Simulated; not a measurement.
# PH3+ (doublet): the correlation ladder at scale of all distances = 1.000, 6-31G

Aim: climb from Hartree-Fock through coupled cluster and multireference methods for PH3+ (doublet) at one geometry and basis, and see what each rung misses.

Program: an electronic-structure code, Gaussian basis. Level of theory: 6-31G, core rule «outside noble gas», up to 5 orbitals frozen. These are calculated values, not measurements.

The runs, in order: UHF; CCSD(T) on ROHF; CCSD(T) on UHF; BCCD(T) on ROHF; CISD; CCSDT(Q) on ROHF; CCSDT(Q) on UHF; CISDTQ; CCSDTQ on ROHF; CCSDTQ on UHF; CASSCF and MRCISD+Q, 3 electrons in 3 orbitals; CASSCF and NEVPT2, 3 electrons in 3 orbitals; CASSCF and MRCISD+Q, 7 electrons in 7 orbitals; CASSCF and NEVPT2, 7 electrons in 7 orbitals; Full CI.

22 further runs of the same task are left out: 1 for a known fault of the program, 15 that didn't finish, 6 set aside as unsound or not needed.

**1. What is computed**

The geometry derives from a PBE0/def2-TZVP stationary point (not a proven minimum). All distances are scaled together.

4 atoms, charge 1, spin multiplicity 2.

Atoms are counted from 1 here; the program's logs count them from 0.

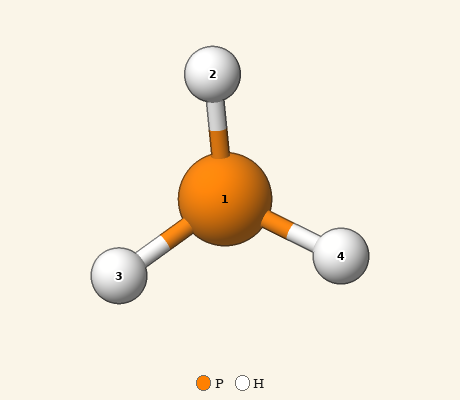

The geometry (phosphorus orange, hydrogen white); atoms are numbered from 1 in the order of the file.

In the tables R marks a restricted open-shell determinant and U an unrestricted one; 'pair' is the active space of 3 electrons in 3 orbitals; 'valence' is the active space of 7 electrons in 7 orbitals; energies count from the table's Hartree-Fock row.

**2. UHF**

The input, in.yaml:

```yaml
crystal:
  periodic: [false, false, false]
  atoms:
    - {symbol: P, position_ang: [0.000079, -0.000045, -0.032941]}
    - {symbol: H, position_ang: [1.354052, 0.014506, 0.340675]}
    - {symbol: H, position_ang: [-0.690409, 1.166785, 0.334178]}
    - {symbol: H, position_ang: [-0.666085, -1.179917, 0.337423]}
basis:
  gaussian: {orbitals: 6-31G}
total_charge: 1
magnetization: {spin_polarized: true, initial_magnetization: 1}
hamiltonian: {xc: hf}
output: {orbitals: {seedname: orbitals}}
```

Started as:

```sh
> dft run in.yaml --threads 1 --pin off --events-out ev --progress --plain --max-ram 2393MiB
```

The log of the run:

```text
Functional definition: HF
  name "HF"
  cite "Fock, Z. Phys. 61, 126 (1930) doi:10.1007/BF01340294"
  parent pbe
  exchange = exact_x
  correlation = 0
236 factors; integrals over basis functions are off by at most 2.3e-4 eV
mean field evaluation 1: about -9308.1864 eV, gradient 5.9e0 eV
mean field evaluation 2: about -9308.1880 eV, gradient 5.9e0 eV
mean field evaluation 4: about -9308.5053 eV, gradient 5.3e-1 eV
mean field evaluation 8: about -9308.5128 eV, gradient 4.8e-3 eV
mean field -9308.51284724 eV, -342.0815375994 hartree, gradient 2.0e-5 eV, S^2 0.757731; 0 other end points of the search recorded, 0 dependent functions left out
reference -9308.51284724 eV, -342.0815375994 hartree; 9, 8 occupied and 10, 11 virtual orbitals, 236 factors
Total energy: -9308.51284724 eV, -342.0815375994 hartree
```

Run time: 0.66 s. Hardware: 1 thread of Arm Neoverse V1, shared host.

From the report: ⟨S²⟩ of the determinant 0.758 (pure doublet: 0.75).

**3. CCSD(T) on ROHF**

in.yaml: that of step 2 with these lines changed.

```diff
@@ -10,4 +10,4 @@
 total_charge: 1
-magnetization: {spin_polarized: true, initial_magnetization: 1}
-hamiltonian: {xc: hf}
-output: {orbitals: {seedname: orbitals}}
+magnetization: {spin_polarized: false, initial_magnetization: 1}
+correlation: {method: ccsd_t, electrons: outside_noble_gas}
+output: {forces: true}
```

The command is unchanged.

The log of the run (excerpt; [...] marks lines left out):

```text
Functional definition: HF
  name "HF"
  cite "Fock, Z. Phys. 61, 126 (1930) doi:10.1007/BF01340294"
  parent pbe
[...]
236 factors; integrals over basis functions are off by at most 2.3e-4 eV
[...]
mean field -9308.47369781 eV, -342.0800988845 hartree, gradient 2.9e-6 eV, S^2 0.750000; 0 other end points of the search recorded, 0 dependent functions left out
5 core orbitals not correlated: weight in the atoms' cores, before any rotation towards them, 1.000 or more for the frozen orbitals, at most 0.000 for the correlated occupied ones
reference -9308.47369781 eV, -342.0800988845 hartree; 4, 3 occupied and 10, 11 virtual orbitals, 236 factors
second order -1.41374584 eV of doubles, -0.01745572 eV of singles
cycle   1  -1.79629256 eV  change   -3.6e-1 eV  update   4.8e-2
[...]
cycle   9  -1.98701070 eV  change   -8.1e-6 eV  update   1.6e-6
perturbative correction -0.01782143 eV, -0.0006549256 hartree
[...]
Total energy: -9310.47852995 eV, -342.1537751066 hartree
Atom 0 at     0.000079    -0.000045    -0.032941 Å, force     0.000132    -0.000066    -0.048607 eV/Å
Atom 1 at     1.354052     0.014506     0.340675 Å, force     0.441438     0.004599     0.017259 eV/Å
Atom 2 at    -0.690409     1.166785     0.334178 Å, force    -0.224748     0.380073     0.015146 eV/Å
Atom 3 at    -0.666085    -1.179917     0.337423 Å, force    -0.216822    -0.384606     0.016203 eV/Å
Dipole moment:    -0.000186     0.000105     0.076965 e Å
```

Run time: 0.36 s. Hardware: 1 thread of Arm Neoverse V1, shared host.

From the report: correlation -2.0048 eV; T1 0.013; largest double amplitude 0.05.

**4. CCSD(T) on UHF**

in.yaml: that of step 3 with these lines changed.

```diff
@@ -10,3 +10,3 @@
 total_charge: 1
-magnetization: {spin_polarized: false, initial_magnetization: 1}
+magnetization: {spin_polarized: true, initial_magnetization: 1}
 correlation: {method: ccsd_t, electrons: outside_noble_gas}
```

Launched as before.

The log of the run (excerpt; [...] marks lines left out):

```text
Functional definition: HF
  name "HF"
  cite "Fock, Z. Phys. 61, 126 (1930) doi:10.1007/BF01340294"
  parent pbe
[...]
236 factors; integrals over basis functions are off by at most 2.3e-4 eV
[...]
mean field -9308.51284724 eV, -342.0815375994 hartree, gradient 8.2e-7 eV, S^2 0.757731; 0 other end points of the search recorded, 0 dependent functions left out
5 core orbitals not correlated: weight in the atoms' cores, before any rotation towards them, 1.000 or more for the frozen orbitals, at most 0.000 for the correlated occupied ones
reference -9308.51284724 eV, -342.0815375994 hartree; 4, 3 occupied and 10, 11 virtual orbitals, 236 factors
second order -1.40500954 eV of doubles, -0.00000000 eV of singles
cycle   1  -1.76132844 eV  change   -3.6e-1 eV  update   4.7e-2
[...]
cycle  10  -1.94782669 eV  change    2.3e-6 eV  update   7.2e-7
perturbative correction -0.01775402 eV, -0.0006524483 hartree
[...]
Total energy: -9310.47842795 eV, -342.1537713583 hartree
Atom 0 at     0.000079    -0.000045    -0.032941 Å, force     0.000133    -0.000067    -0.049160 eV/Å
Atom 1 at     1.354052     0.014506     0.340675 Å, force     0.441121     0.004596     0.017442 eV/Å
Atom 2 at    -0.690409     1.166785     0.334178 Å, force    -0.224587     0.379801     0.015330 eV/Å
Atom 3 at    -0.666085    -1.179917     0.337423 Å, force    -0.216667    -0.384331     0.016387 eV/Å
Dipole moment:    -0.000186     0.000105     0.077023 e Å
```

Run time: 0.36 s. Hardware: 1 thread of Arm Neoverse V1, shared host.

From the report: ⟨S²⟩ of the determinant 0.758 (pure doublet: 0.75); correlation -1.9656 eV; T1 0.006; largest double amplitude 0.05.

**5. BCCD(T) on ROHF**

in.yaml: that of step 4 with these lines changed.

```diff
@@ -10,4 +10,3 @@
 total_charge: 1
-magnetization: {spin_polarized: true, initial_magnetization: 1}
-correlation: {method: ccsd_t, electrons: outside_noble_gas}
-output: {forces: true}
+magnetization: {spin_polarized: false, initial_magnetization: 1}
+correlation: {method: bccd_t, electrons: outside_noble_gas}
```

Same command.

The log of the run (excerpt; [...] marks lines left out):

```text
Functional definition: HF
  name "HF"
  cite "Fock, Z. Phys. 61, 126 (1930) doi:10.1007/BF01340294"
  parent pbe
[...]
236 factors; integrals over basis functions are off by at most 2.3e-4 eV
[...]
mean field -9308.47369781 eV, -342.0800988845 hartree, gradient 2.9e-6 eV, S^2 0.750000; 0 other end points of the search recorded, 0 dependent functions left out
5 core orbitals not correlated: weight in the atoms' cores, before any rotation towards them, 1.000 or more for the frozen orbitals, at most 0.000 for the correlated occupied ones
reference -9308.47369781 eV, -342.0800988845 hartree; 4, 3 occupied and 10, 11 virtual orbitals, 236 factors
second order -1.41374584 eV of doubles, -0.01745572 eV of singles
cycle   1  -1.80270233 eV  change   -3.7e-1 eV  update   4.8e-2
[...]
cycle   9  -1.98672116 eV  change   -5.2e-6 eV  update   4.0e-6
perturbative correction -0.01800733 eV, -0.0006617571 hartree
Total energy: -9310.47842630 eV, -342.1537712974 hartree
```

Run time: 0.39 s. Hardware: 1 thread of Arm Neoverse V1, shared host.

From the report: correlation -2.0047 eV; largest double amplitude 0.05.

**6. CISD**

in.yaml: that of step 5 with these lines changed.

```diff
@@ -11,2 +11,2 @@
 magnetization: {spin_polarized: false, initial_magnetization: 1}
-correlation: {method: bccd_t, electrons: outside_noble_gas}
+correlation: {active_space: {ras: {orbitals: [3, 1, 10], electrons: 7, max_holes: 2, max_particles: 2}, fixed_orbitals: true}}
```

Launched as before.

The log of the run:

```text
Functional definition: HF
  name "HF"
  cite "Fock, Z. Phys. 61, 126 (1930) doi:10.1007/BF01340294"
  parent pbe
  exchange = exact_x
  correlation = 0
236 factors; integrals over basis functions are off by at most 2.3e-4 eV
mean field evaluation 1: about -9308.1827 eV, gradient 7.8e0 eV
mean field evaluation 2: about -9308.1839 eV, gradient 7.8e0 eV
mean field evaluation 4: about -9308.4733 eV, gradient 2.5e-1 eV
mean field evaluation 8: about -9308.4737 eV, gradient 2.1e-6 eV
mean field -9308.47369781 eV, -342.0800988845 hartree, gradient 2.9e-6 eV, S^2 0.750000; 0 other end points of the search recorded, 0 dependent functions left out
reference -9308.47369781 eV, -342.0800988845 hartree; 9, 8 occupied and 10, 11 virtual orbitals, 236 factors
state -9310.40603806 eV, -342.1511110790 hartree
Total energy: -9310.40603806 eV, -342.1511110790 hartree
```

Wall time 0.71 s (1 thread of Arm Neoverse V1, shared host).

From the report: 1,284 determinants.

**7. CCSDT(Q) on ROHF**

in.yaml: that of step 6 with these lines changed.

```diff
@@ -11,2 +11,2 @@
 magnetization: {spin_polarized: false, initial_magnetization: 1}
-correlation: {active_space: {ras: {orbitals: [3, 1, 10], electrons: 7, max_holes: 2, max_particles: 2}, fixed_orbitals: true}}
+correlation: {method: ccsdt_q, electrons: outside_noble_gas}
```

Launched as before.

The log of the run (excerpt; [...] marks lines left out):

```text
Functional definition: HF
  name "HF"
  cite "Fock, Z. Phys. 61, 126 (1930) doi:10.1007/BF01340294"
  parent pbe
[...]
389 factors; integrals over basis functions are off by at most 3.8e-8 eV
[...]
mean field -9308.47380826 eV, -342.0801029432 hartree, gradient 2.9e-6 eV, S^2 0.750000; 0 other end points of the search recorded, 0 dependent functions left out
5 core orbitals not correlated: weight in the atoms' cores, before any rotation towards them, 1.000 or more for the frozen orbitals, at most 0.000 for the correlated occupied ones
reference -9308.47380826 eV, -342.0801029432 hartree; 4, 3 occupied and 10, 11 virtual orbitals, 389 factors
second order -1.41377027 eV of doubles, -0.01745475 eV of singles
cycle   1  -1.79630034 eV  change   -3.6e-1 eV  update   4.9e-2
[...]
cycle  11  -2.01114181 eV  change   -2.2e-7 eV  update   4.1e-7
perturbative correction -0.00059680 eV, -0.0000219321 hartree
Total energy: -9310.48554687 eV, -342.1540329737 hartree
```

Wall time 2 s (1 thread of Arm Neoverse V1, shared host).

From the report: correlation -2.0117 eV; T1 0.013; largest double amplitude 0.05.

**8. CCSDT(Q) on UHF**

in.yaml: that of step 7 with these lines changed.

```diff
@@ -10,3 +10,3 @@
 total_charge: 1
-magnetization: {spin_polarized: false, initial_magnetization: 1}
+magnetization: {spin_polarized: true, initial_magnetization: 1}
 correlation: {method: ccsdt_q, electrons: outside_noble_gas}
```

Same command.

The log of the run (excerpt; [...] marks lines left out):

```text
Functional definition: HF
  name "HF"
  cite "Fock, Z. Phys. 61, 126 (1930) doi:10.1007/BF01340294"
  parent pbe
[...]
389 factors; integrals over basis functions are off by at most 3.8e-8 eV
[...]
mean field -9308.51295415 eV, -342.0815415282 hartree, gradient 8.1e-7 eV, S^2 0.757730; 0 other end points of the search recorded, 0 dependent functions left out
5 core orbitals not correlated: weight in the atoms' cores, before any rotation towards them, 1.000 or more for the frozen orbitals, at most 0.000 for the correlated occupied ones
reference -9308.51295415 eV, -342.0815415282 hartree; 4, 3 occupied and 10, 11 virtual orbitals, 389 factors
second order -1.40503466 eV of doubles, -0.00000000 eV of singles
cycle   1  -1.76133882 eV  change   -3.6e-1 eV  update   4.8e-2
[...]
cycle  11  -1.97210003 eV  change   -2.1e-7 eV  update   5.0e-7
perturbative correction -0.00061594 eV, -0.0000226355 hartree
Total energy: -9310.48567012 eV, -342.1540375030 hartree
```

Wall time 1.9 s (1 thread of Arm Neoverse V1, shared host).

From the report: ⟨S²⟩ of the determinant 0.758 (pure doublet: 0.75); correlation -1.9727 eV; T1 0.006; largest double amplitude 0.05.

**9. CISDTQ**

in.yaml: that of step 8 with these lines changed.

```diff
@@ -10,3 +10,3 @@
 total_charge: 1
-magnetization: {spin_polarized: true, initial_magnetization: 1}
-correlation: {method: ccsdt_q, electrons: outside_noble_gas}
+magnetization: {spin_polarized: false, initial_magnetization: 1}
+correlation: {active_space: {ras: {orbitals: [3, 1, 10], electrons: 7, max_holes: 4, max_particles: 4}, fixed_orbitals: true}}
```

Same command.

The log of the run:

```text
Functional definition: HF
  name "HF"
  cite "Fock, Z. Phys. 61, 126 (1930) doi:10.1007/BF01340294"
  parent pbe
  exchange = exact_x
  correlation = 0
236 factors; integrals over basis functions are off by at most 2.3e-4 eV
mean field evaluation 1: about -9308.1827 eV, gradient 7.8e0 eV
mean field evaluation 2: about -9308.1839 eV, gradient 7.8e0 eV
mean field evaluation 4: about -9308.4733 eV, gradient 2.5e-1 eV
mean field evaluation 8: about -9308.4737 eV, gradient 2.1e-6 eV
mean field -9308.47369781 eV, -342.0800988845 hartree, gradient 2.9e-6 eV, S^2 0.750000; 0 other end points of the search recorded, 0 dependent functions left out
reference -9308.47369781 eV, -342.0800988845 hartree; 9, 8 occupied and 10, 11 virtual orbitals, 236 factors
state -9310.48472986 eV, -342.1540029492 hartree
Total energy: -9310.48472986 eV, -342.1540029492 hartree
```

It took 0.57 s on 1 thread of Arm Neoverse V1, shared host.

From the report: 51,404 determinants.

**10. CCSDTQ on ROHF**

in.yaml: that of step 9 with these lines changed.

```diff
@@ -11,2 +11,2 @@
 magnetization: {spin_polarized: false, initial_magnetization: 1}
-correlation: {active_space: {ras: {orbitals: [3, 1, 10], electrons: 7, max_holes: 4, max_particles: 4}, fixed_orbitals: true}}
+correlation: {method: ccsdtq, electrons: outside_noble_gas}
```

Launched as before.

The log of the run (excerpt; [...] marks lines left out):

```text
Functional definition: HF
  name "HF"
  cite "Fock, Z. Phys. 61, 126 (1930) doi:10.1007/BF01340294"
  parent pbe
[...]
389 factors; integrals over basis functions are off by at most 3.8e-8 eV
[...]
mean field -9308.47380826 eV, -342.0801029432 hartree, gradient 2.9e-6 eV, S^2 0.750000; 0 other end points of the search recorded, 0 dependent functions left out
5 core orbitals not correlated: weight in the atoms' cores, before any rotation towards them, 1.000 or more for the frozen orbitals, at most 0.000 for the correlated occupied ones
reference -9308.47380826 eV, -342.0801029432 hartree; 4, 3 occupied and 10, 11 virtual orbitals, 389 factors
second order -1.41377027 eV of doubles, -0.01745475 eV of singles
cycle   1  -1.79630025 eV  change   -3.6e-1 eV  update   4.9e-2
[...]
cycle  11  -2.01189928 eV  change   -3.8e-7 eV  update   5.6e-7
Total energy: -9310.48570754 eV, -342.1540388781 hartree
```

Wall time 9 s (1 thread of Arm Neoverse V1, shared host).

From the report: correlation -2.0119 eV; T1 0.013; largest double amplitude 0.05.

**11. CCSDTQ on UHF**

in.yaml: that of step 10 with these lines changed.

```diff
@@ -10,3 +10,3 @@
 total_charge: 1
-magnetization: {spin_polarized: false, initial_magnetization: 1}
+magnetization: {spin_polarized: true, initial_magnetization: 1}
 correlation: {method: ccsdtq, electrons: outside_noble_gas}
```

Same command.

The log of the run (excerpt; [...] marks lines left out):

```text
Functional definition: HF
  name "HF"
  cite "Fock, Z. Phys. 61, 126 (1930) doi:10.1007/BF01340294"
  parent pbe
[...]
389 factors; integrals over basis functions are off by at most 3.8e-8 eV
[...]
mean field -9308.51295415 eV, -342.0815415282 hartree, gradient 8.1e-7 eV, S^2 0.757730; 0 other end points of the search recorded, 0 dependent functions left out
5 core orbitals not correlated: weight in the atoms' cores, before any rotation towards them, 1.000 or more for the frozen orbitals, at most 0.000 for the correlated occupied ones
reference -9308.51295415 eV, -342.0815415282 hartree; 4, 3 occupied and 10, 11 virtual orbitals, 389 factors
second order -1.40503466 eV of doubles, -0.00000000 eV of singles
cycle   1  -1.76133883 eV  change   -3.6e-1 eV  update   4.8e-2
[...]
cycle  11  -1.97288050 eV  change   -3.6e-7 eV  update   5.6e-7
Total energy: -9310.48583465 eV, -342.1540435494 hartree
```

It took 9.5 s on 1 thread of Arm Neoverse V1, shared host.

From the report: ⟨S²⟩ of the determinant 0.758 (pure doublet: 0.75); correlation -1.9729 eV; T1 0.006; largest double amplitude 0.05.

**12. CASSCF and MRCISD+Q, 3 electrons in 3 orbitals**

in.yaml: that of step 11 with these lines changed.

```diff
@@ -10,3 +10,3 @@
 total_charge: 1
-magnetization: {spin_polarized: true, initial_magnetization: 1}
-correlation: {method: ccsdtq, electrons: outside_noble_gas}
+magnetization: {spin_polarized: false, initial_magnetization: 1}
+correlation: {method: fic_mrcisd_q, electrons: outside_noble_gas, active_space: {window: {electrons: 3, orbitals: 3}}}
```

The command is unchanged.

The log of the run (excerpt; [...] marks lines left out):

```text
Functional definition: HF
  name "HF"
  cite "Fock, Z. Phys. 61, 126 (1930) doi:10.1007/BF01340294"
  parent pbe
[...]
236 factors; integrals over basis functions are off by at most 2.3e-4 eV
[...]
mean field -9308.47369781 eV, -342.0800988845 hartree, gradient 2.9e-6 eV, S^2 0.750000; 0 other end points of the search recorded, 0 dependent functions left out
reference -9308.47369781 eV, -342.0800988845 hartree; 9, 8 occupied and 10, 11 virtual orbitals, 236 factors
state -9308.93892868 eV, -342.0971958034 hartree
contracted CI cycle   1: correlation 0.00000000 eV, 0.0000000000 hartree, residual 8.31e0 eV
contracted CI cycle   2: correlation -1.43336362 eV, -0.0526751414 hartree, residual 1.61e0 eV
contracted CI cycle   3: correlation -1.49544668 eV, -0.0549566518 hartree, residual 4.19e-1 eV
contracted CI cycle   4: correlation -1.49923524 eV, -0.0550958790 hartree, residual 1.08e-1 eV
contracted CI cycle   5: correlation -1.49947601 eV, -0.0551047269 hartree, residual 3.66e-2 eV
contracted CI cycle   6: correlation -1.49950299 eV, -0.0551057184 hartree, residual 1.16e-2 eV
contracted CI cycle   7: correlation -1.49950561 eV, -0.0551058149 hartree, residual 3.24e-3 eV
contracted CI cycle   8: correlation -1.49950584 eV, -0.0551058232 hartree, residual 9.69e-4 eV
state -9308.93892868 eV, -342.0971958034 hartree; corrected -9310.49621087 eV, -342.1544248686 hartree
Total energy: -9310.49621087 eV, -342.1544248686 hartree
```

Wall time 0.3 s (1 thread of Arm Neoverse V1, shared host).

From the report: 9 determinants; active occupations 1.98, 1.00, 0.02.

**13. CASSCF and NEVPT2, 3 electrons in 3 orbitals**

in.yaml: that of step 12 with these lines changed.

```diff
@@ -11,2 +11,2 @@
 magnetization: {spin_polarized: false, initial_magnetization: 1}
-correlation: {method: fic_mrcisd_q, electrons: outside_noble_gas, active_space: {window: {electrons: 3, orbitals: 3}}}
+correlation: {method: sc_nevpt2, electrons: outside_noble_gas, active_space: {window: {electrons: 3, orbitals: 3}}}
```

Launched as before.

The log of the run:

```text
Functional definition: HF
  name "HF"
  cite "Fock, Z. Phys. 61, 126 (1930) doi:10.1007/BF01340294"
  parent pbe
  exchange = exact_x
  correlation = 0
236 factors; integrals over basis functions are off by at most 2.3e-4 eV
mean field evaluation 1: about -9308.1827 eV, gradient 7.8e0 eV
mean field evaluation 2: about -9308.1839 eV, gradient 7.8e0 eV
mean field evaluation 4: about -9308.4733 eV, gradient 2.5e-1 eV
mean field evaluation 8: about -9308.4737 eV, gradient 2.1e-6 eV
mean field -9308.47369781 eV, -342.0800988845 hartree, gradient 2.9e-6 eV, S^2 0.750000; 0 other end points of the search recorded, 0 dependent functions left out
reference -9308.47369781 eV, -342.0800988845 hartree; 9, 8 occupied and 10, 11 virtual orbitals, 236 factors
state -9308.93892868 eV, -342.0971958034 hartree
state -9308.93892868 eV, -342.0971958034 hartree; corrected -9310.02435987 eV, -342.1370846642 hartree
Total energy: -9310.02435987 eV, -342.1370846642 hartree
```

Wall time 0.18 s (1 thread of Arm Neoverse V1, shared host).

From the report: 9 determinants; active occupations 1.98, 1.00, 0.02.

(Part 1 of 2 ends here.)
